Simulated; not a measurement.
# NiBi: structure and electronic properties, part 3 of 4

Aim: for NiBi, find the equilibrium cell and see whether it has a gap, which orbitals make up the states near it and how charge is shared.

DFT r2SCAN, scalar-relativistic, plane waves, PAW. Earlier steps stand in the parts before.

## 4. Full relaxation

Contents of input.yaml:

```yaml
crystal:
  lattice:
    - [1.8598617562, -5.0065107562, 0.0]
    - [1.8598617562, 5.0065107562, 0.0]
    - [0.0, 0.0, 4.0221305364]
  atoms:
    - { symbol: Ni, position: [0.5747629126, 0.4252370874, 0.25] }
    - { symbol: Ni, position: [0.4252370874, 0.5747629126, 0.75] }
    - { symbol: Bi, position: [0.8605866075, 0.1394133925, 0.25] }
    - { symbol: Bi, position: [0.1394133925, 0.8605866075, 0.75] }
basis:
  ecutwfc: 500
kpoints:
  mp_grid: { grid: [12, 12, 10] }
hamiltonian:
  xc: r2scan
scf:
  occupations: { method: gaussian, width: 0.1 }
output:
  forces: true
  stress: true
  eigenvalues: true
  write_density: true
  write_potential: true
  elf: true
  volumetric_format: npy
relax:
  adjacent_minimum: "off"
  f_tol: 0.005
  max_steps: 80
  cell: { stress_tol: 0.05 }
```

Started as:

```bash
> dft run input.yaml --threads 1 --pin off --max-ram 2560MiB --backend cpu --events-out ev --progress --plain --runs-dir out
```

The log of the run:

```text
Warning: RAYON_NUM_THREADS=1 ignored (pool sized by the plan → 1); use --threads N
Engine: dft, aarch64-unknown-linux-gnu
Pseudopotentials: kind: paw
Pseudopotential: Ni, paw, valence charge 18, recommended cutoff 500 eV (meta_gga), Ni.paw
Pseudopotential: Bi, paw, valence charge 15, recommended cutoff 500 eV (meta_gga), Bi.paw
Functional definition: r2SCAN
  parameter k0 = 0.174
  parameter k1 = 0.065
  parameter a1 = 4.9479
  exchange = r2scan_x(k0 = k0, k1 = k1, a1 = a1)
  correlation = r2scan_c
Crystal: 4 atoms, lattice volume = 74.903 Å³
Basis set: ecut = 500 eV, 1903 PW (Γ), exchange–correlation on 160×160×120 points (64 copies of the dense FFT grid, shifted against one another)
Bands: 40, of which v1, the nominal top of the filled ones, is band 33 counted from 1 (32 counted from 0)
Symmetry: 8 space group operations
Space group: Cmcm (ITA 63), of the structure as read, at distance tolerance 4.2e-5 Å
k-points: 258 of 1440
Non-local potential: Ni, projectors of the file, l = 0: 3, l = 1: 2, l = 2: 3, l = 3: 1
Non-local potential: Bi, projectors of the file, l = 0: 2, l = 1: 2, l = 2: 2, l = 3: 2
PAW form: soft (Blöchl's): semilocal exchange-correlation on the pseudo side does not see the compensation charge
PAW frozen core: Ni, regenerated for the run's functional (the file was generated under x = pbe(κ = 0.804, μ = 0.2195149727645171), c = pbe(β = 0.06672455060314922))
PAW frozen core: Bi, regenerated for the run's functional (the file was generated under x = pbe(κ = 0.804, μ = 0.2195149727645171), c = pbe(β = 0.06672455060314922))
PAW one-centre angular grid: Ni, 590 points (default); XC on 160 Gauss nodes
PAW one-centre angular grid: Bi, 590 points (default); XC on 160 Gauss nodes
Initial density: superposition of atomic densities (neutral atoms: chi_scale 0, normalization atom), corrected by the library's trained network
Initial wavefunctions: pseudopotential atomic-orbital guess
Functional: x = r2scan, c = r2scan; τ floored in thin density (d = 2e-4 eV/Å³)
SCF iter   1: F=—  HF=-36512.023522 eV  |F-HF|=—  |Δ(HF+E_count)|=         —  Δρ=3.09e-2  dr2=5.73e-1  dr2_τ=9.92e-2  ethr=1.77e-3  ⟨swp⟩=6.5  Hψ=40871  notcnv=0  defer=39
preconditioner: auto → Kerker (q_TF=auto, 2.671 Å⁻¹)  [metal: Δε(μ)=0.001 eV  Ē_g=15.870 eV  σ=0.100 eV  W_gap=0.01  n_scr=26 (ndim 8)  ℏωp=30.3 eV  f_vac=0.000  D(μ)=2.05/eV (n_scr^D=12)]
SCF iter   2: F=—  HF=-36512.212100 eV  |F-HF|=—  |Δ(HF+E_count)|=   1.89e-1  Δρ=3.41e-2  dr2=5.59e-1  dr2_τ=4.21e-3  ethr=8.68e-4  ⟨swp⟩=2.8  Hψ=17053  notcnv=0  defer=502
SCF iter   3: F=—  HF=-36512.143728 eV  |F-HF|=—  |Δ(HF+E_count)|=   6.84e-2  Δρ=4.81e-3  dr2=1.44e-2  dr2_τ=1.17e-4  ethr=8.48e-4  ⟨swp⟩=2.0  Hψ=13566  notcnv=0  defer=502
SCF iter   4: F=—  HF=-36512.143287 eV  |F-HF|=—  |Δ(HF+E_count)|=   4.41e-4  Δρ=5.22e-3  dr2=1.25e-2  dr2_τ=4.64e-5  ethr=2.18e-5  ⟨swp⟩=2.0  Hψ=17138  notcnv=0  defer=494
SCF iter   5: F=—  HF=-36512.142989 eV  |F-HF|=—  |Δ(HF+E_count)|=   2.98e-4  Δρ=2.00e-3  dr2=1.97e-3  dr2_τ=1.80e-5  ethr=1.90e-5  ⟨swp⟩=1.0  Hψ=9837  notcnv=0  defer=494
SCF iter   6: F=—  HF=-36512.143180 eV  |F-HF|=—  |Δ(HF+E_count)|=   1.91e-4  Δρ=6.34e-4  dr2=2.07e-4  dr2_τ=1.35e-6  ethr=2.99e-6  ⟨swp⟩=2.0  Hψ=12661  notcnv=0  defer=494
SCF iter   7: F=—  HF=-36512.143237 eV  |F-HF|=—  |Δ(HF+E_count)|=   5.69e-5  Δρ=6.75e-4  dr2=2.18e-4  dr2_τ=9.98e-7  ethr=3.14e-7  ⟨swp⟩=1.7  Hψ=10575  notcnv=0  defer=494
SCF iter   8: F=—  HF=-36512.143233 eV  |F-HF|=—  |Δ(HF+E_count)|=   4.74e-6  Δρ=2.57e-4  dr2=2.85e-5  dr2_τ=1.25e-7  ethr=3.14e-7  ⟨swp⟩=1.0  Hψ=9826  notcnv=0  defer=494
SCF iter   9: F=—  HF=-36512.143230 eV  |F-HF|=—  |Δ(HF+E_count)|=   2.45e-6  Δρ=7.16e-5  dr2=2.19e-6  dr2_τ=1.07e-8  ethr=4.32e-8  ⟨swp⟩=2.0  Hψ=13126  notcnv=0  defer=494
SCF iter  10: F=-36512.143230 eV  HF=-36512.143230 eV  |F-HF|=2.69e-10  |Δ(HF+E_count)|=   1.07e-7  Δρ=4.11e-6  dr2=1.94e-8  dr2_τ=3.89e-10  ethr=1.52e-10  ⟨swp⟩=13.4  Hψ=93749  notcnv=0
SCF 1 converged in 10 iterations: F = -36512.143230 eV  dr2 = 1.94e-8
relax step   1: F+E_penalty+E_count = -36512.14323006 eV  Δ(F+E_penalty+E_count) = +0.000e0 eV  max|allowed force component| = 5.635e-2 eV/Å  Δτ_max = 0.0000 Å  P = -0.207 GPa  Ω = 74.903 Å³  (10 SCF iters, dr2 threshold 1.00e-7 eV, accepted)
Crystal: 4 atoms, lattice volume = 74.594 Å³
Basis set: ecut = 500 eV, 1883 PW (Γ), exchange–correlation on 160×160×120 points (64 copies of the dense FFT grid, shifted against one another)
Initial density: handed on by an earlier stage of this run
Initial wavefunctions: those handed on with the density
iter 1 solved again at ethr=4.76e-6 eV; its pass at ethr=3.10e-3 eV (dr2=3.14e-3 eV) is discarded
SCF iter   1: F=—  HF=-36512.113306 eV  |F-HF|=—  |Δ(HF+E_count)|=         —  Δρ=1.96e-3  dr2=3.09e-3  dr2_τ=3.45e-2  ethr=4.76e-6  ⟨swp⟩=2.0  Hψ=50508  notcnv=0
preconditioner: auto → Kerker (q_TF=auto, 2.673 Å⁻¹)  [metal: Δε(μ)=0.015 eV  Ē_g=15.851 eV  σ=0.100 eV  W_gap=0.08  n_scr=26 (ndim 8)  ℏωp=30.4 eV  f_vac=0.000  D(μ)=2.11/eV (n_scr^D=12)]
SCF iter   2: F=—  HF=-36512.141646 eV  |F-HF|=—  |Δ(HF+E_count)|=   2.83e-2  Δρ=1.45e-3  dr2=9.58e-4  dr2_τ=2.19e-5  ethr=4.68e-6  ⟨swp⟩=2.0  Hψ=20363  notcnv=0
SCF iter   3: F=—  HF=-36512.141662 eV  |F-HF|=—  |Δ(HF+E_count)|=   1.62e-5  Δρ=1.24e-3  dr2=8.39e-4  dr2_τ=5.05e-6  ethr=1.45e-6  ⟨swp⟩=2.0  Hψ=13104  notcnv=0
SCF iter   4: F=—  HF=-36512.141589 eV  |F-HF|=—  |Δ(HF+E_count)|=   7.29e-5  Δρ=5.21e-4  dr2=1.70e-4  dr2_τ=4.69e-6  ethr=1.27e-6  ⟨swp⟩=2.0  Hψ=12775  notcnv=0
SCF iter   5: F=—  HF=-36512.141577 eV  |F-HF|=—  |Δ(HF+E_count)|=   1.19e-5  Δρ=2.21e-4  dr2=3.19e-5  dr2_τ=3.37e-7  ethr=2.58e-7  ⟨swp⟩=2.2  Hψ=18750  notcnv=0
SCF iter   6: F=—  HF=-36512.141582 eV  |F-HF|=—  |Δ(HF+E_count)|=   4.40e-6  Δρ=4.12e-5  dr2=1.97e-6  dr2_τ=8.76e-9  ethr=4.83e-8  ⟨swp⟩=2.4  Hψ=16063  notcnv=0
SCF iter   7: F=—  HF=-36512.141582 eV  |F-HF|=—  |Δ(HF+E_count)|=   3.45e-7  Δρ=4.19e-5  dr2=9.26e-7  dr2_τ=3.58e-9  ethr=2.99e-9  ⟨swp⟩=2.3  Hψ=16521  notcnv=0
SCF iter   8: F=-36512.141582 eV  HF=-36512.141582 eV  |F-HF|=4.78e-9  |Δ(HF+E_count)|=   2.84e-8  Δρ=8.24e-6  dr2=4.69e-8  dr2_τ=3.32e-10  ethr=3.01e-10  ⟨swp⟩=7.9  Hψ=80271  notcnv=0
the search or the solves at the SCF's close seem to have found levels that the self-consistency loop had missed (the run counts 1). By its estimate they hold under 1e-12 electrons; where the run keeps them, the occupations were computed again with them
SCF 2 converged in 8 iterations: F = -36512.141582 eV  dr2 = 4.69e-8
relax step   2: F+E_penalty+E_count = -36512.14158200 eV  Δ(F+E_penalty+E_count) = +1.648e-3 eV  max|allowed force component| = 1.570e-1 eV/Å  Δτ_max = 0.0192 Å  P = +0.333 GPa  Ω = 74.594 Å³  energy of the carried Pulay correction = +1.914e-4 eV  (8 SCF iters, dr2 threshold 1.98e-7 eV, rejected (line search))
Crystal: 4 atoms, lattice volume = 74.720 Å³
Basis set: ecut = 500 eV, 1899 PW (Γ), exchange–correlation on 160×160×120 points (64 copies of the dense FFT grid, shifted against one another)
iter 1 solved again at ethr=5.82e-7 eV; its pass at ethr=3.10e-3 eV (dr2=3.84e-4 eV) is discarded
SCF iter   1: F=—  HF=-36512.131081 eV  |F-HF|=—  |Δ(HF+E_count)|=         —  Δρ=8.53e-4  dr2=4.00e-4  dr2_τ=1.45e-2  ethr=5.82e-7  ⟨swp⟩=3.4  Hψ=52777  notcnv=0
preconditioner: auto → Kerker (q_TF=auto, 2.672 Å⁻¹)  [metal: Δε(μ)=0.020 eV  Ē_g=15.838 eV  σ=0.100 eV  W_gap=0.11  n_scr=26 (ndim 8)  ℏωp=30.4 eV  f_vac=0.000  D(μ)=2.17/eV (n_scr^D=12)]
SCF iter   2: F=—  HF=-36512.144124 eV  |F-HF|=—  |Δ(HF+E_count)|=   1.30e-2  Δρ=5.77e-4  dr2=1.45e-4  dr2_τ=3.82e-6  ethr=5.82e-7  ⟨swp⟩=2.9  Hψ=19644  notcnv=0
SCF iter   3: F=—  HF=-36512.144133 eV  |F-HF|=—  |Δ(HF+E_count)|=   9.27e-6  Δρ=3.36e-4  dr2=6.17e-5  dr2_τ=1.44e-6  ethr=2.20e-7  ⟨swp⟩=1.5  Hψ=13748  notcnv=0
SCF iter   4: F=—  HF=-36512.144154 eV  |F-HF|=—  |Δ(HF+E_count)|=   2.03e-5  Δρ=3.85e-4  dr2=7.39e-5  dr2_τ=3.04e-7  ethr=9.34e-8  ⟨swp⟩=2.0  Hψ=18833  notcnv=0
SCF iter   5: F=—  HF=-36512.144161 eV  |F-HF|=—  |Δ(HF+E_count)|=   6.80e-6  Δρ=9.30e-5  dr2=6.27e-6  dr2_τ=1.06e-7  ethr=9.34e-8  ⟨swp⟩=2.0  Hψ=12753  notcnv=0
SCF iter   6: F=—  HF=-36512.144156 eV  |F-HF|=—  |Δ(HF+E_count)|=   4.07e-6  Δρ=3.46e-5  dr2=9.30e-7  dr2_τ=5.54e-9  ethr=9.50e-9  ⟨swp⟩=2.4  Hψ=15815  notcnv=0
SCF iter   7: F=—  HF=-36512.144158 eV  |F-HF|=—  |Δ(HF+E_count)|=   1.13e-6  Δρ=2.14e-5  dr2=2.73e-7  dr2_τ=1.05e-9  ethr=1.41e-9  ⟨swp⟩=2.3  Hψ=16020  notcnv=0
SCF iter   8: F=—  HF=-36512.144158 eV  |F-HF|=—  |Δ(HF+E_count)|=   1.88e-8  Δρ=5.54e-6  dr2=2.19e-8  dr2_τ=8.16e-11  ethr=4.14e-10  ⟨swp⟩=2.2  Hψ=13719  notcnv=0
SCF iter   9: F=—  HF=-36512.144158 eV  |F-HF|=—  |Δ(HF+E_count)|=   2.01e-9  Δρ=3.48e-6  dr2=7.69e-9  dr2_τ=3.49e-11  ethr=3.32e-11  ⟨swp⟩=2.0  Hψ=14542  notcnv=0
SCF iter  10: F=—  HF=-36512.144158 eV  |F-HF|=—  |Δ(HF+E_count)|=  1.09e-10  Δρ=5.06e-7  dr2=1.92e-10  dr2_τ=4.29e-12  ethr=1.17e-11  ⟨swp⟩=2.1  Hψ=14299  notcnv=0
SCF iter  11: F=—  HF=-36512.144158 eV  |F-HF|=—  |Δ(HF+E_count)|=  5.82e-11  Δρ=4.39e-7  dr2=1.10e-10  dr2_τ=5.30e-13  ethr=1.00e-12  ⟨swp⟩=6.2  Hψ=54300  notcnv=0
SCF iter  12: F=-36512.144158 eV  HF=-36512.144158 eV  |F-HF|=7.28e-12  |Δ(HF+E_count)|=  7.28e-12  Δρ=1.39e-7  dr2=1.36e-11  dr2_τ=7.97e-14  ethr=1.00e-12  ⟨swp⟩=5.1  Hψ=55796  notcnv=0
SCF 3 converged in 12 iterations: F = -36512.144158 eV  dr2 = 1.36e-11
relax step   3: F+E_penalty+E_count = -36512.14415763 eV  Δ(F+E_penalty+E_count) = -9.276e-4 eV  max|allowed force component| = 3.102e-2 eV/Å  Δτ_max = 0.0064 Å  P = +0.030 GPa  Ω = 74.720 Å³  energy of the carried Pulay correction = +1.135e-4 eV  (12 SCF iters, accepted)
[... 12 lines left out ...]
relax step   4: F+E_penalty+E_count = -36512.14427116 eV  Δ(F+E_penalty+E_count) = -1.135e-4 eV  max|allowed force component| = 6.564e-3 eV/Å  Δτ_max = 0.0067 Å  P = -0.165 GPa  Ω = 74.805 Å³  energy of the carried Pulay correction = +6.102e-5 eV  (8 SCF iters, dr2 threshold 6.01e-8 eV, accepted)
[... 11 lines left out ...]
relax step   5: F+E_penalty+E_count = -36512.14443622 eV  Δ(F+E_penalty+E_count) = -1.651e-4 eV  max|allowed force component| = 2.577e-3 eV/Å  Δτ_max = 0.0015 Å  P = +0.033 GPa  Ω = 74.652 Å³  energy of the carried Pulay correction = +1.559e-4 eV  (7 SCF iters, dr2 threshold 8.50e-8 eV, accepted)
[... 11 lines left out ...]
relax step   6: F+E_penalty+E_count = -36512.14442512 eV  Δ(F+E_penalty+E_count) = +1.110e-5 eV  max|allowed force component| = 1.195e-4 eV/Å  Δτ_max = 0.0005 Å  P = +0.000 GPa  Ω = 74.682 Å³  energy of the carried Pulay correction = +1.371e-4 eV  (7 SCF iters, dr2 threshold 6.74e-9 eV, accepted)
Initial wavefunctions: pseudopotential atomic-orbital guess (no wavefunctions were taken with the density)
iter 1 solved again at ethr=1.97e-7 eV; its pass at ethr=3.10e-3 eV (dr2=1.30e-4 eV) is discarded
SCF iter   1: F=—  HF=-36512.144296 eV  |F-HF|=—  |Δ(HF+E_count)|=         —  Δρ=1.05e-5  dr2=2.47e-8  dr2_τ=4.17e-8  ethr=1.97e-7  ⟨swp⟩=3.2  Hψ=70763  notcnv=0
eigensolver tolerance schedule: the retry pair's looser diagonalisation over-reported the residual by 5252.61 of it (diagonalisation noise at 0.50 of the residual, at the tolerance the schedule requests for it); recorded, not acted on — ethr = c·dr2/N_el stays at c = 1.0e-1
preconditioner: auto → Kerker (q_TF=auto, 2.673 Å⁻¹)  [metal: Δε(μ)=0.024 eV  Ē_g=15.838 eV  σ=0.100 eV  W_gap=0.14  n_scr=26 (ndim 8)  ℏωp=30.4 eV  f_vac=0.000  D(μ)=2.13/eV (n_scr^D=12)]
SCF iter   2: F=—  HF=-36512.144299 eV  |F-HF|=—  |Δ(HF+E_count)|=   2.99e-6  Δρ=1.31e-5  dr2=8.28e-8  dr2_τ=2.64e-9  ethr=3.75e-11  ⟨swp⟩=3.1  Hψ=27393  notcnv=0
SCF iter   3: F=—  HF=-36512.144299 eV  |F-HF|=—  |Δ(HF+E_count)|=   1.61e-8  Δρ=1.66e-5  dr2=1.34e-7  dr2_τ=9.48e-10  ethr=3.75e-11  ⟨swp⟩=2.0  Hψ=18886  notcnv=0
SCF iter   4: F=—  HF=-36512.144299 eV  |F-HF|=—  |Δ(HF+E_count)|=   1.59e-8  Δρ=1.69e-6  dr2=1.22e-9  dr2_τ=3.75e-11  ethr=3.75e-11  ⟨swp⟩=2.0  Hψ=18326  notcnv=0
SCF iter   5: F=—  HF=-36512.144299 eV  |F-HF|=—  |Δ(HF+E_count)|=  9.60e-10  Δρ=1.02e-6  dr2=5.28e-10  dr2_τ=2.01e-11  ethr=1.85e-12  ⟨swp⟩=2.0  Hψ=16076  notcnv=0
SCF iter   6: F=-36512.144299 eV  HF=-36512.144299 eV  |F-HF|=2.18e-11  |Δ(HF+E_count)|=  3.64e-11  Δρ=2.53e-7  dr2=3.41e-11  dr2_τ=8.74e-13  ethr=1.00e-12  ⟨swp⟩=5.7  Hψ=58452  notcnv=0
SCF 7 converged in 6 iterations: F = -36512.144299 eV  dr2 = 3.41e-11
relax step   7: F+E_penalty+E_count = -36512.14429923 eV  Δ(F+E_penalty+E_count) = +1.259e-4 eV  max|allowed force component| = 1.311e-4 eV/Å  Δτ_max = 0.0000 Å  P = -0.002 GPa  Ω = 74.682 Å³  stress off target by 5.72e-3 GPa  SCF on the basis re-selected at this cell (its energy is not comparable with the rows above)  (6 SCF iters)
basis re-selected at this cell: Δ(F+E_penalty+E_count) = +1.259e-4 eV, ΔP = -0.002 GPa vs the last step (what re-selecting the basis moved, of the pressure what is left beyond the Pulay correction that the steps carried, after the strain that the cell walked since its last selection, with what the two solves' SCF thresholds leave and, on support functions, any second-order correction that the steps lacked; it is no measure of the basis error at this ecutwfc). This SCF's stress stands 5.72e-3 GPa from its target on what of the cell is left free (relax.cell.stress_tol is 5.00e-2 GPa) and its largest allowed force component is 1.31e-4 eV/Å (relax.f_tol is 5.00e-3 eV/Å): within both
SCF converged after 6 iterations
Free energy (F): -36512.144299 eV
Harris-Foulkes:  -36512.144299 eV  (|F-HF|=2.18e-11)
Internal energy: -36512.133628 eV  (E = F + TS)
E sigma→0 (E₀):  -36512.138964 eV
Entropy (-TS):   -0.010671 eV (-2.668 meV/atom)
Fermi energy:    15.394333 eV
--- Per-component energies (eV) ---
  E_band       = -773.297179
  E_kinetic    = 1175.993320
  E_local      = -11216.622152  (includes V_loc(G=0)·N_el)
  E_nonlocal   = 2422.444524
  E_hartree    = 4548.725073
  E_xc         = -437.320044
  E_vxc        = -543.884020  (∫ρ·V_xc dr)
  E_paw        = -24684.893890  (= ΣΔE_a)
  E_vpaw       = -1747.177850  (= ΣTr[D̂ρ^β])
  E_aug_tail   = -0.000099  (compensation charges beyond the density's cutoff)
  E_vtau       = 38.498320  (kinetic-family band-sum trace: ∫τ·v_τ [+ j·A + Jᵃ·Aᵃ] dr)
  E_ewald      = -8321.611316
  E_core_change = 1.150957  (= ΣΔE_core)
  E_smearing   = -0.010671  (= −TS)
  E_closure    = 0.000000  (closes the sum)
  Σ components = -36512.144299   (vs F -36512.144299, Δ=0.00e0)
--- Forces (eV/Å), atoms counted from 1 ---
  atom   1  Ni    -0.00000000    -0.00012814    -0.00000000
  atom   2  Ni     0.00000000     0.00012814     0.00000000
  atom   3  Bi    -0.00000000    -0.00013109    -0.00000000
  atom   4  Bi     0.00000000     0.00013109     0.00000000
  max |Σ_I F_I| component: 0.00e0 eV/Å
--- Stress (GPa, compression-positive) ---
       -0.001748       0.000000      -0.000000
        0.000000       0.002858       0.000000
       -0.000000       0.000000      -0.005718
  P = ⅓ Tr σ = -0.0015 GPa (-0.015 kbar)
--- Band table (eV; the first three rows and the last of 258) ---
  k-point 0: bands = ["-91.0134", "-91.0032", "-49.9976", "-49.9861", "-49.9553", "-49.9526", "-49.9449", "-49.9324", "-8.3780", "-8.3541", "-8.3081", "-8.3036", "-8.2799", "-8.2735", "-8.2419", "-8.2318", "-8.2304", "-8.1484", "1.1208", "5.1741", "9.9395", "12.7351", "12.9774", "13.0513", "13.1046", "13.2701", "13.4547", "13.4720", "13.9964", "14.1304", "14.3048", "14.7550", "15.8849", "16.2311", "17.2304", "18.5579", "19.0182", "19.6514", "21.7463", "23.4683"]
  k-point 1: bands = ["-91.0132", "-91.0034", "-49.9978", "-49.9867", "-49.9551", "-49.9517", "-49.9452", "-49.9325", "-8.3792", "-8.3457", "-8.3093", "-8.2995", "-8.2865", "-8.2821", "-8.2337", "-8.2310", "-8.2245", "-8.1536", "1.2132", "5.1212", "10.0382", "12.1080", "12.9534", "12.9958", "13.0365", "13.3859", "13.4237", "13.6454", "14.0515", "14.0598", "14.2545", "14.7184", "16.2621", "16.4656", "17.3122", "17.4846", "19.6012", "19.7592", "21.6204", "24.0922"]
  k-point 2: bands = ["-91.0124", "-91.0042", "-49.9982", "-49.9886", "-49.9543", "-49.9491", "-49.9459", "-49.9330", "-8.3786", "-8.3251", "-8.3136", "-8.2996", "-8.2970", "-8.2885", "-8.2292", "-8.2200", "-8.2133", "-8.1683", "1.4874", "4.9274", "10.3260", "11.2642", "12.7540", "13.0144", "13.0434", "13.1975", "13.5352", "13.7407", "13.8989", "14.0487", "14.1968", "14.6160", "16.3503", "16.5486", "17.0448", "17.5642", "19.7726", "20.2810", "22.0301", "24.4352"]
  k-point 257: bands = ["-91.0083", "-91.0083", "-49.9961", "-49.9961", "-49.9501", "-49.9501", "-49.9385", "-49.9385", "-8.3412", "-8.3412", "-8.2904", "-8.2904", "-8.2660", "-8.2660", "-8.2299", "-8.2299", "-8.2255", "-8.2255", "3.6310", "3.6310", "8.4925", "8.4925", "12.8174", "12.8174", "13.2322", "13.2322", "13.3787", "13.3787", "14.1206", "14.1206", "14.6255", "14.6255", "17.9776", "17.9776", "18.9204", "18.9204", "20.5955", "20.5955", "23.5024", "23.5024"]
--- Relaxed structure (6 steps of the walk, 5 accepted, 1 SCFs on fresh bases) ---
  F+E_penalty+E_count = -36512.14429923 eV   max|allowed force component| = 1.311e-4 eV/Å   (the final SCF, on the basis selected at the relaxed cell)
  cell:  # Å, volume = 74.6819 Å³
    - [1.8611106963981008, -5.0056901942027, 0.0]
    - [1.8611106963981008, 5.0056901942027, 0.0]
    - [0.0, 0.0, 4.008200869692584]
  atoms:
    - { symbol: Ni, position: [0.5760338932005209, 0.423966106799479, 0.25] }
    - { symbol: Ni, position: [0.423966106799479, 0.5760338932005209, 0.75] }
    - { symbol: Bi, position: [0.8609166581996034, 0.1390833418003965, 0.25] }
    - { symbol: Bi, position: [0.1390833418003965, 0.8609166581996034, 0.75] }
```

It took 15 min on 1 thread of Arm Neoverse V1, shared host; peak memory 1.1 GiB.

The steps of the relaxation:

| step | energy from step 1 (eV/cell) | largest force component (eV/Å) | pressure (GPa) | volume (Å³) |
| --- | --- | --- | --- | --- |
| 1 | 0.0000 | 0.0564 | -0.21 | 74.90 |
| 2 | 0.0016 | 0.1570 | 0.33 | 74.59 |
| 3 | -0.0009 | 0.0310 | 0.03 | 74.72 |
| 4 | -0.0010 | 0.0066 | -0.17 | 74.80 |
| 5 | -0.0012 | 0.0026 | 0.03 | 74.65 |
| 6 | -0.0012 | 0.0001 | 0.00 | 74.68 |
| 7 | -0.0011 | 0.0001 | 0.00 | 74.68 |

Step 1 is the start. Step 7 repeats the geometry before it on a plane-wave basis chosen anew for that cell, so its energy need not be comparable with the rows above. Step 2 was tried and not accepted.

Lengths and angles in the start's conventional setting:

|  | before | after | change |
| --- | --- | --- | --- |
| a (Å) | 3.720 | 3.722 | +0.1 % |
| b (Å) | 10.013 | 10.011 | 0.0 % |
| c (Å) | 4.022 | 4.008 | -0.3 % |
| volume (Å³/atom) | 18.73 | 18.67 | -0.3 % |
| shortest distance (Å) | 2.507 | 2.517 | +0.4 % |
| space group (0.01 Å) | Cmcm | Cmcm | same |

Forces and stress were held to the start's 8 operations: a distortion of lower symmetry was not tested.

Axes a, b and c in the maps are those of this run's conventional cell (a, b, c = 3.722, 10.011, 4.008 Å).

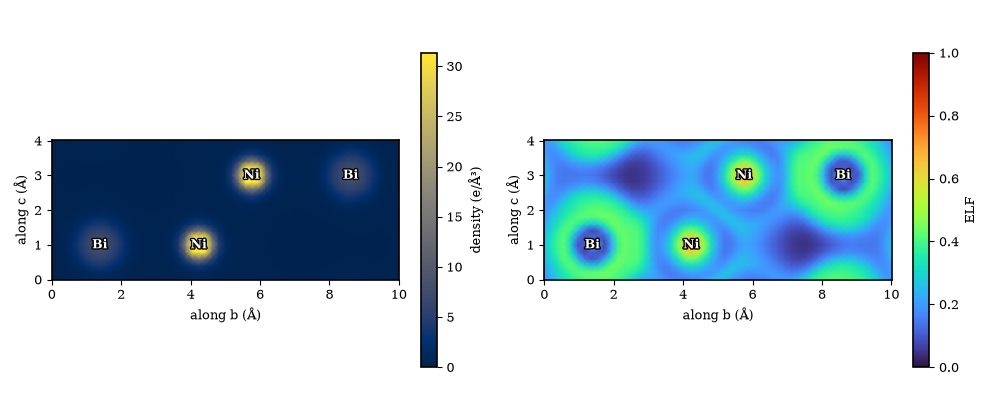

Density (left) and ELF (right) in a lattice plane of the grid's cell (edges 10.01 and 4.01 Å, at 0.000 of the third edge), which holds Ni and Bi. Only atoms in the plane are labelled; the density scale stops at 31.33 e/Å³. Both are smooth fields of the valence electrons: close to the nuclei they are not physical.

(Continued in part 4 of 4.)
